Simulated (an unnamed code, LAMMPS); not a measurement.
# Relaxing amorphous SiO2 (96 atoms)

How does amorphous SiO2 (96 atoms) relax, and what do bonds, charges and levels look like afterwards?

Calculated with the unnamed code; Kohn-Sham DFT, PBE, PAW (set soft_2), plane waves.

Measured values to set the calculation against. The density of pristine, uncompressed silica glass was measured at room temperature as a reference for densified samples (“Siliceous zeolite-derived topology of amorphous silica”, 2023, PMC10710485): density 2.2 g/cm³. A silica glass plate was measured by high-energy x-ray diffraction at 20 K and the Si-O distance was taken from the first PDF peak (“Polyhedral units and network connectivity in calcium aluminosilicate glasses from high-energy x-ray diffraction”, 2000, arxiv:cond-mat/0007490): nearest Si–O distance 1.61 Å; number of O about Si 4. The nearest silicon-silicon distance in amorphous silica was obtained by fitting a symmetric peak to the measured radial distribution (as quoted in “New insights into the origin of the first sharp diffraction peak in amorphous silica from an analysis of chemical and radial ordering”, 2024, arxiv:2403.10632): nearest Si–Si distance 3.08 Å; nearest O–O distance 2.63 Å. The mean Si-O-Si angle was obtained by reanalysing earlier high-energy photon diffraction data in combination with published neutron diffraction data on silica glass (“Bond angle distribution in amorphous germania and silica”, 1996, arxiv:chem-ph/9603004): Si–O–Si angle 148.3 °.

## Step 1: The structure

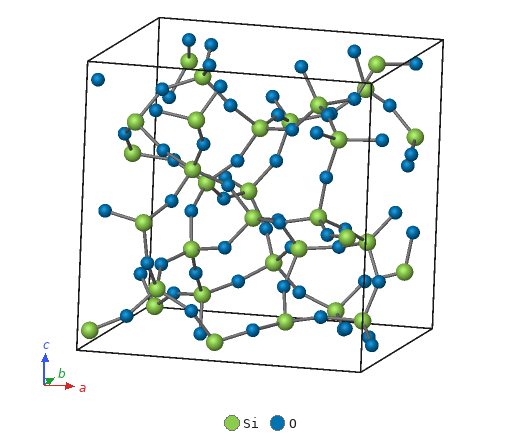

The starting structure, seen slightly off an axis (silicon green, oxygen blue). Bonds to atoms that aren't drawn are left out. Some periodic images of atoms are drawn too.

The cell holds 96 atoms: 32 Si and 64 O. Its edges and angles: a = 11.322 Å, b = 11.322 Å, c = 11.322 Å, α = 90.0°, β = 90.0°, γ = 90.0°. 96 atoms (32 Si, 64 O) placed at random at 2.2 g/cm³, melted at 5000 K for 10 ps at fixed volume with the Morse and Coulomb pair potential with partial charges (Pedone, Malavasi, Menziani, Cormack and Segre, J. Phys. Chem. B 110, 11780 (2006)). Quenched from 5000 K to 300 K at 50 K/ps and fixed volume, held 5 ps, then minimised at fixed cell.

Limits known from the start: The quench rate of 50 K/ps far exceeds what a furnace or splat quench reaches, so expect more defects and frozen-in strain than in a real sample. The network of bonds at the start is that of the classical potential that made the cell. Only the Γ point is sampled in the main run, in a cell whose shortest periodic width is 11 Å.

## Step 2: The classical run that made the cell

A classical potential makes the cell.

This step: classical MD, Morse and Coulomb pair potential with partial charges (Pedone, Malavasi, Menziani, Cormack and Segre, J. Phys. Chem. B 110, 11780 (2006)) (LAMMPS 22 Jul 2025 - Update 4).

Input file in.lmp:

```
# melt-quench of Si32O64
units metal
atom_style charge
boundary p p p
region box block 0 11.3216 0 11.3216 0 11.3216
create_box 2 box
mass 1 28.0850   # Si
mass 2 15.9990   # O
create_atoms 1 random 32 40194 NULL overlap 1.5 maxtry 2000
create_atoms 2 random 64 40201 NULL overlap 1.5 maxtry 2000
pair_style hybrid/overlay pedone 5.5 coul/long 8.0
pair_coeff * * coul/long
pair_coeff 1 2 pedone 0.340554 2.006700 2.100000 1   # Si-O
pair_coeff 2 2 pedone 0.042395 1.379316 3.618701 22   # O-O
set type 1 charge 2.4
set type 2 charge -1.2
kspace_style pppm 1.0e-4
neigh_modify delay 0 every 1 check yes
thermo_style custom step time temp pe press density
thermo_modify norm yes
timestep 0.002
thermo 100
min_style cg
minimize 1e-4 1e-4 200 2000
reset_timestep 0
velocity all create 5000 40195 mom yes dist gaussian
fix lim all nve/limit 0.05
fix lan all langevin 5000 5000 0.2 40196 zero yes
thermo 500
run 1000 post no
unfix lim
unfix lan
thermo 833
fix md all nvt temp 5000 5000 0.2
run 5000 post no
unfix md
thermo 4700
fix md all nvt temp 5000 300 0.2
run 47000 post no
unfix md
thermo 1250
fix md all nvt temp 300 300 0.2
run 2500 post no
unfix md
thermo 100
min_style cg
minimize 0 1e-3 2000 20000
write_dump all custom glass.dump id type xs ys zs modify sort id
```

Run with:

```
> lmp -in in.lmp -log none -nocite
```

Numbers of over 12 decimals in the logs are rounded to 6 here.

The log of the run:

```text
LAMMPS (22 Jul 2025 - Update 4)
Created orthogonal box = (0 0 0) to (11.3216 11.3216 11.3216)
Created 32 atoms
Created 64 atoms
PPPM initialization ...
  G vector (1/distance) = 0.37884114
  grid = 12 12 12
  estimated relative force accuracy = 7.5710291e-05
   Step          Time           Temp          PotEng         Press         Density
         0   0              0             -1.74478        467702.89      2.200023
        92   0.184          0             -17.509726     -21652.418      2.200023
Minimization stats:
  Stopping criterion = energy tolerance
  Energy initial, next-to-last, final =
     -1.74478004735323  -17.5080010584051  -17.5097256244584
  Force two-norm initial, final = 318.36362 2.6111734
  Iterations, force evaluations = 92 110
   Step          Time           Temp          PotEng         Press         Density
         0   0              5000          -17.509726      23538.787      2.200023
       500   1              2074.4201     -17.378723      40405.33       2.200023
      1000   2              2228.2871     -17.348618      11747.088      2.200023
   Step          Time           Temp          PotEng         Press         Density
[... 2 lines left out ...]
      2499   4.998          5080.9871     -16.762722      21283.014      2.200023
      3332   6.664          4474.4716     -16.816102     -11664.449      2.200023
      4165   8.33           4969.7445     -16.869045      18163.281      2.200023
      4998   9.996          4935.1759     -16.753151     -5925.3998      2.200023
      5831   11.662         5379.8367     -16.733986      8610.5985      2.200023
[... 1 line left out ...]
   Step          Time           Temp          PotEng         Press         Density
[... 12 lines left out ...]
   Step          Time           Temp          PotEng         Press         Density
[... 2 lines left out ...]
     55000   110            273.16289     -17.745542     -18252.243      2.200023
     55500   111            301.71627     -17.7461       -18191.103      2.200023
   Step          Time           Temp          PotEng         Press         Density
     55500   111            301.71627     -17.7461       -18191.103      2.200023
     55510   111.02         301.71627     -17.78339      -15212.29       2.200023
Minimization stats:
  Stopping criterion = linesearch alpha is zero
  Energy initial, next-to-last, final =
      -17.746100383583  -17.7833901308003  -17.7833901308003
  Force two-norm initial, final = 13.247101 0.93428239
  Iterations, force evaluations = 10 57
```

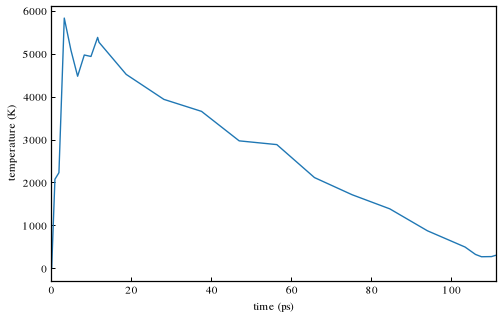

Temperature, plotted against time.

## Step 3: Single point at the start

A single point comes first, to see the forces before anything moves.

Input file input.yaml:

```yaml
crystal:
  lattice:
    - [11.3216, 0.0, 0.0]
    - [0.0, 11.3216, 0.0]
    - [0.0, 0.0, 11.3216]
  atoms:
    - { symbol: Si, position: [0.3215, 0.24814, 0.61279] }
    - { symbol: Si, position: [0.0076, 0.14403, 0.04753] }
    - { symbol: Si, position: [0.37355, 0.06593, 0.81467] }
    - { symbol: Si, position: [0.93134, 0.01389, 0.45904] }
    - { symbol: Si, position: [0.77166, 0.24127, 0.48239] }
    - { symbol: Si, position: [0.63026, 0.55535, 0.31505] }
    - { symbol: Si, position: [0.07687, 0.77598, 0.04047] }
    - { symbol: Si, position: [0.37576, 0.84041, 0.45164] }
    - { symbol: Si, position: [0.63237, 0.39382, 0.08694] }
    - { symbol: Si, position: [0.91012, 0.93857, 0.19848] }
    - { symbol: Si, position: [0.42986, 0.21736, 0.02771] }
    - { symbol: Si, position: [0.95193, 0.84913, 0.6818] }
    - { symbol: Si, position: [0.47555, 0.56636, 0.71904] }
    - { symbol: Si, position: [0.23344, 0.16303, 0.2055] }
    - { symbol: Si, position: [0.69835, 0.83868, 0.06261] }
    - { symbol: Si, position: [0.88972, 0.47482, 0.36987] }
    - { symbol: Si, position: [0.70252, 0.4683, 0.83092] }
    - { symbol: Si, position: [0.08756, 0.36102, 0.74202] }
    - { symbol: Si, position: [0.20451, 0.05344, 0.44857] }
    - { symbol: Si, position: [0.29093, 0.40126, 0.31036] }
    - { symbol: Si, position: [0.90362, 0.39199, 0.11132] }
    - { symbol: Si, position: [0.29774, 0.43979, 0.90348] }
    - { symbol: Si, position: [0.51636, 0.34816, 0.44449] }
    - { symbol: Si, position: [0.11596, 0.97644, 0.86101] }
    - { symbol: Si, position: [0.48955, 0.77448, 0.22301] }
    - { symbol: Si, position: [0.02518, 0.58869, 0.59458] }
    - { symbol: Si, position: [0.86144, 0.62946, 0.96019] }
    - { symbol: Si, position: [0.50992, 0.84983, 0.70103] }
    - { symbol: Si, position: [0.28871, 0.58889, 0.5127] }
    - { symbol: Si, position: [0.74446, 0.95814, 0.81531] }
    - { symbol: Si, position: [0.28318, 0.61081, 0.12139] }
    - { symbol: Si, position: [0.8354, 0.23053, 0.75746] }
    - { symbol: O, position: [0.26912, 0.93079, 0.47875] }
    - { symbol: O, position: [0.57193, 0.47883, 0.42179] }
    - { symbol: O, position: [0.32243, 0.70753, 0.44253] }
    - { symbol: O, position: [0.1663, 0.61124, 0.57854] }
    - { symbol: O, position: [0.5459, 0.28473, 0.06824] }
    - { symbol: O, position: [0.00427, 0.85221, 0.13543] }
    - { symbol: O, position: [0.78982, 0.09685, 0.79823] }
    - { symbol: O, position: [0.43694, 0.86081, 0.32388] }
    - { symbol: O, position: [0.94627, 0.43088, 0.24401] }
    - { symbol: O, position: [0.02305, 0.47333, 0.67987] }
    - { symbol: O, position: [0.39903, 0.57041, 0.5997] }
    - { symbol: O, position: [0.76536, 0.35429, 0.11989] }
    - { symbol: O, position: [0.065, 0.9177, 0.74174] }
    - { symbol: O, position: [0.84007, 0.35446, 0.4292] }
    - { symbol: O, position: [0.79387, 0.24154, 0.62244] }
    - { symbol: O, position: [0.70786, 0.92429, 0.94858] }
    - { symbol: O, position: [0.75956, 0.71168, 0.02239] }
    - { symbol: O, position: [0.96656, 0.5465, 0.46752] }
    - { symbol: O, position: [0.42195, 0.34309, 0.33548] }
    - { symbol: O, position: [0.9259, 0.06713, 0.13584] }
    - { symbol: O, position: [0.63177, 0.26238, 0.45021] }
    - { symbol: O, position: [0.97381, 0.71318, 0.64443] }
    - { symbol: O, position: [0.85245, 0.87125, 0.78054] }
    - { symbol: O, position: [0.42243, 0.94162, 0.7675] }
    - { symbol: O, position: [0.89816, 0.51232, 0.03647] }
    - { symbol: O, position: [0.1392, 0.86902, 0.95307] }
    - { symbol: O, position: [0.46704, 0.84743, 0.56291] }
    - { symbol: O, position: [0.57066, 0.82618, 0.11948] }
    - { symbol: O, position: [0.63687, 0.91206, 0.72967] }
    - { symbol: O, position: [0.2979, 0.54439, 0.99724] }
    - { symbol: O, position: [0.93247, 0.94654, 0.33546] }
    - { symbol: O, position: [0.28447, 0.50227, 0.21304] }
    - { symbol: O, position: [0.50025, 0.71058, 0.74531] }
    - { symbol: O, position: [0.02279, 0.06518, 0.92834] }
    - { symbol: O, position: [0.57278, 0.68133, 0.29751] }
    - { symbol: O, position: [0.21923, 0.0698, 0.30809] }
    - { symbol: O, position: [0.06605, 0.06182, 0.47846] }
    - { symbol: O, position: [0.9667, 0.28038, 0.04872] }
    - { symbol: O, position: [0.78392, 0.88856, 0.16388] }
    - { symbol: O, position: [0.98016, 0.26455, 0.76199] }
    - { symbol: O, position: [0.21347, 0.29178, 0.26977] }
    - { symbol: O, position: [0.43055, 0.32116, 0.55568] }
    - { symbol: O, position: [0.34925, 0.32127, 0.9641] }
    - { symbol: O, position: [0.44159, 0.11572, 0.92925] }
    - { symbol: O, position: [0.23463, 0.04746, 0.84102] }
    - { symbol: O, position: [0.16539, 0.40835, 0.85417] }
    [... 12 atom lines left out ...]
    - { symbol: O, position: [0.35608, 0.16865, 0.13767] }
    - { symbol: O, position: [0.77172, 0.55061, 0.33344] }
    - { symbol: O, position: [0.91028, 0.92649, 0.56852] }
    - { symbol: O, position: [0.20058, 0.31358, 0.65989] }
    - { symbol: O, position: [0.60011, 0.48284, 0.19294] }
    - { symbol: O, position: [0.13552, 0.14342, 0.10738] }
kpoints:
  mp_grid: { grid: [1, 1, 1] }
hamiltonian:
  xc: pbe
scf:
  occupations: { method: fermi_dirac, width: 0.025 }
output:
  forces: true
```

Run with:

```
> dft run input.yaml --threads 4 --pin off --max-ram 8192MiB --backend cpu --events-out ev --progress --plain --runs-dir out
```

The log of the run:

```text
Engine: dft, aarch64-unknown-linux-gnu
Pseudopotentials: kind: paw
Pseudopotential: Si, paw, valence charge 4, recommended cutoff 420 eV (normal), Si.paw
Pseudopotential: O, paw, valence charge 6, recommended cutoff 420 eV (normal), O.paw
[... 5 lines on functional and potentials left out ...]
Crystal: 96 atoms, lattice volume = 1451.187 Å³
Basis set: ecut = 420 eV, 28353 PW (Γ), exchange–correlation on 160×160×160 points (8 copies of the dense FFT grid, shifted against one another)
Bands: 352, of which v1, the nominal top of the filled ones, is band 256 counted from 1 (255 counted from 0)
Symmetry: 1 space group operations
Space group: P1 (ITA 1), of the structure as read, at distance tolerance 1.1e-4 Å
k-points: 1
[... 5 lines on functional and potentials left out ...]
Initial density: superposition of atomic densities (neutral atoms: chi_scale 0, normalization atom), corrected by the library's trained network
Initial wavefunctions: pseudopotential atomic-orbital guess
Functional: x = pbe(κ = 0.804, μ = 0.219515), c = pbe(β = 0.066725)
SCF iter   1: F=—  HF=-56762.388338 eV  |F-HF|=—  |Δ(HF+E_count)|=         —  Δρ=1.90e-3  dr2=4.47e-2  ethr=1.77e-3  ⟨swp⟩=6.0  Hψ=1681  notcnv=0  defer=56
preconditioner: auto → Resta (q_TF=auto, 2.293 Å⁻¹)  ε∞=2.8  [insulator: Δε(μ)=4.909 eV  Ē_g=16.352 eV  σ=0.025 eV  W_gap=1.00  n_scr=304 (ndim 8)  ℏωp=22.1 eV  f_vac=0.249  D(μ)=0.00/eV (n_scr^D=0)  ε∞_Penn≈2.8]
SCF iter   2: F=—  HF=-56762.395945 eV  |F-HF|=—  |Δ(HF+E_count)|=   7.61e-3  Δρ=8.82e-4  dr2=8.20e-3  ethr=8.73e-6  ⟨swp⟩=2.0  Hψ=604  notcnv=0  defer=89
SCF iter   3: F=—  HF=-56762.399241 eV  |F-HF|=—  |Δ(HF+E_count)|=   3.30e-3  Δρ=3.46e-4  dr2=2.11e-3  ethr=1.60e-6  ⟨swp⟩=3.0  Hψ=457  notcnv=0  defer=34
automatic band count: iteration 3 solves 297 bands in place of 352: the levels show a gap, and the empty bands left out lie too high to hold charge; the band table lists the bands solved (type scf.n_extra_bands for more)
SCF iter   4: F=—  HF=-56762.399722 eV  |F-HF|=—  |Δ(HF+E_count)|=   4.81e-4  Δρ=9.09e-5  dr2=1.61e-4  ethr=4.12e-7  ⟨swp⟩=2.0  Hψ=460  notcnv=0  defer=34
SCF iter   5: F=—  HF=-56762.399709 eV  |F-HF|=—  |Δ(HF+E_count)|=   1.34e-5  Δρ=5.89e-5  dr2=4.22e-5  ethr=3.15e-8  ⟨swp⟩=2.0  Hψ=492  notcnv=0  defer=34
SCF iter   6: F=—  HF=-56762.397562 eV  |F-HF|=—  |Δ(HF+E_count)|=   2.15e-3  Δρ=1.52e-5  dr2=3.54e-6  ethr=8.25e-9  ⟨swp⟩=3.0  Hψ=515  notcnv=0  defer=34
SCF iter   7: F=—  HF=-56762.397562 eV  |F-HF|=—  |Δ(HF+E_count)|=   6.64e-7  Δρ=4.80e-6  dr2=4.32e-7  ethr=6.92e-10  ⟨swp⟩=2.0  Hψ=484  notcnv=0  defer=34
SCF iter   8: F=—  HF=-56762.397562 eV  |F-HF|=—  |Δ(HF+E_count)|=   1.74e-7  Δρ=3.99e-6  dr2=1.81e-7  ethr=1.95e-11  ⟨swp⟩=4.0  Hψ=1037  notcnv=0
SCF iter   9: F=-56762.397562 eV  HF=-56762.397562 eV  |F-HF|=7.95e-9  |Δ(HF+E_count)|=   7.18e-8  Δρ=7.04e-7  dr2=8.43e-9  ethr=1.95e-11  ⟨swp⟩=4.0  Hψ=1001  notcnv=0
SCF 1 converged in 9 iterations: F = -56762.397562 eV  dr2 = 8.43e-9
  greatest PAW one-centre occupation: 0.864 electrons in one spin orbital (limit 2), on the O atom at site 67 (counted from 0), in its partial waves of l = 0
SCF converged after 9 iterations
Free energy (F): -56762.397562 eV
Harris-Foulkes:  -56762.397562 eV  (|F-HF|=7.95e-9)
Internal energy: -56762.397562 eV  (E = F + TS)
E sigma→0 (E₀):  -56762.397562 eV
Fermi energy:    3.727905 eV
--- Per-component energies (eV) ---
  E_band       = -3000.119812
  E_kinetic    = 12874.462720
  E_local      = -40830.282649  (includes V_loc(G=0)·N_el)
  E_nonlocal   = 3840.442044
  E_hartree    = 15572.754890
  E_xc         = -6527.109504
  E_vxc        = -7575.339370  (∫ρ·V_xc dr)
  E_paw        = -26603.396066  (= ΣΔE_a)
  E_vpaw       = -2455.081998  (= ΣTr[D̂ρ^β])
  E_aug_tail   = 0.165912  (compensation charges beyond the density's cutoff)
  E_ewald      = -15089.434909
  E_smearing   = -0.000000  (= −TS)
  E_closure    = -0.000000  (closes the sum)
  Σ components = -56762.397562   (vs F -56762.397562, Δ=0.00e0)
--- Forces (eV/Å), atoms counted from 1 ---
  atom   1  Si    -1.06587931    -0.55546464     0.10634105
  atom   2  Si     0.46582124    -1.24454875     0.90141810
  atom   3  Si    -0.66205161     0.18840217    -0.50437767
  atom   4  Si     0.92027316     0.60729449     0.18587112
  atom   5  Si     0.20093812     1.01201846     0.34623796
  atom   6  Si     0.22900996    -2.09037684    -0.82002606
  atom   7  Si    -1.26258257     0.66849848    -0.53509879
  atom   8  Si    -0.06871898    -0.75302897     0.78789531
  atom   9  Si     1.48273047     1.25814596    -0.24201491
  atom  10  Si     0.80173208     0.43573905    -2.13702050
  atom  11  Si    -1.77253028     1.65905858    -1.05452720
  atom  12  Si     0.40981578     1.26673163     0.29432552
  atom  13  Si    -0.74706465     0.99880443     0.98262357
  atom  14  Si    -0.64726833     1.62570366     0.17411114
[...]
atom  95  O     -0.85457950     0.18259310    -0.12304785
  atom  96  O      0.54274174    -0.04433431    -0.30583753
  max |Σ_I F_I| component: 1.07e-5 eV/Å
```

It took 13 s on 4 threads of Arm Neoverse V2, shared host; peak memory 1.6 GiB.

The run gave:

| Property | Result |
| --- | --- |
| free energy | -56762.3976 eV |
| free energy per atom | -591.2750 eV/atom |
| SCF cycles | 9 |
| r.m.s. force component | 0.6935 eV/Å |
| longest force | 2.79 eV/Å |
| Fermi energy | 3.728 eV |

The r.m.s. force component of 0.69 eV/Å sets the starting point.

Length of the force by element:

```csv
element,coordination,atoms,mean length of the force (eV/Å),spread,least,most
O,all,64,0.897,0.324,0.328,1.66
Si,all,32,1.46,0.622,0.274,2.79
```

[end of part 1 of 4]

[Logs are printed without paths, hosts, clocks, repeated set-up lines and the standing remarks that a program may print on its own settings, such as how far it seeks lower states.]

[Hosts, paths, dates, database ids (printed as entryN), source tags and the programs' standing remarks are cut or masked in the printed files.]
